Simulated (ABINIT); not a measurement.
SrCl2 (Fm-3m), treated twice.

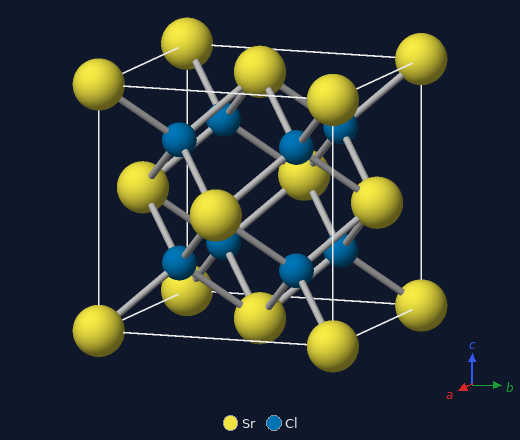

The structure (strontium yellow, chlorine blue). Some periodic images of atoms are drawn too.

Symmetry: Fm-3m, No. 225, cubic system. The conventional cell has a = 6.977 Å, b = 6.977 Å, c = 6.977 Å, α = 90.00°, β = 90.00°, γ = 90.00°. Nearest to Sr lie 8 Cl at 3.02 Å. Nearest to Cl lie 4 Sr at 3.02 Å. Farther neighbours and most contacts between anions are not listed.

```
Sr Cl
1.0
     0.00000    3.48835    3.48835
     3.48835    0.00000    3.48835
     3.48835    3.48835    0.00000
Sr Cl
1 2
Direct
  0.00000 0.00000 0.00000
  0.25000 0.25000 0.25000
  0.75000 0.75000 0.75000
```

The cell and positions come from the Crystallography Open Database and are kept as given unless a step says otherwise.

The first (ABINIT, G0W0 on PBE, norm-conserving files, 2×2×2 mesh, 68 bands, screening to 106.1 eV, Godby-Needs plasmon pole) moved the gap on the mesh from 5.34 eV to 7.24 eV.

What gap does the second give (ABINIT, evGW on PBE, norm-conserving files, 2×2×2 mesh, 68 bands, screening to 106.1 eV, Godby-Needs plasmon pole, carried to self-consistency)?

7.96 eV, that is +0.72 eV from the first. Updating W too weakens the screening and widens the gap further.

The 2×2×2 mesh is coarse for this cell, which bears on the long-range parts of exchange and screening.

In the updated screening the q = 0 part is built from Kohn-Sham bands under a rigid shift, the other q from the quasiparticle levels.

Measured cost of this study's runs, whether or not they are used above (ABINIT, PBE, SrCl2, 3 atoms, cutoff 28 Ha), all on 4 MPI ranks of Arm Neoverse V2, shared host:

| run | k-mesh | bands | screening cutoff | frequencies | runs | wall time |
| --- | --- | --- | --- | --- | --- | --- |
| SCF | 6×6×6 | – | – | – | 1 | 10 s |
| states at fixed density | 2×2×2 | 74 | – | – | 1 | 7.3 s |
| screening | 2×2×2 | 68 | 3.9 Ha | plasmon pole | 1 | 3.4 s |
| G0W0 self-energy | 2×2×2 | 68 | 3.9 Ha | plasmon pole | 1 | 3.4 s |
| screening, one cycle | 2×2×2 | 68 | 3.9 Ha | plasmon pole | 6 | 2.4 to 3.1 s each |
| evGW self-energy, one cycle | 2×2×2 | 68 | 3.9 Ha | plasmon pole | 3 | 6.2 s each |

Each time is that of one step. Some steps read the files of earlier runs, which need not all be listed here.

[Paths, hosts, dates, memory and timing lines, banners, echoed tables and standing remarks are left out of the program output.]

[Logs are printed without paths, hosts, clocks, repeated set-up lines and the standing remarks that a program may print on its own settings, such as how far it seeks lower states.]

[Runs of the session that timed out or met a known fault of the program may be left out.]

[Hosts, paths, dates, database ids (printed as entryN), source tags and the programs' standing remarks are cut or masked in the printed files.]

[G0W0 gaps are taken among the corrected bands and points alone; a level outside them can change the order at an edge.]

[Where the unnamed code stands beside ABINIT at settings called matched, ABINIT's density can come from a denser mesh and the files from another edition; pairs whose starting gaps differed by over 0.03 eV were left out, so agreement reads better than it is.]
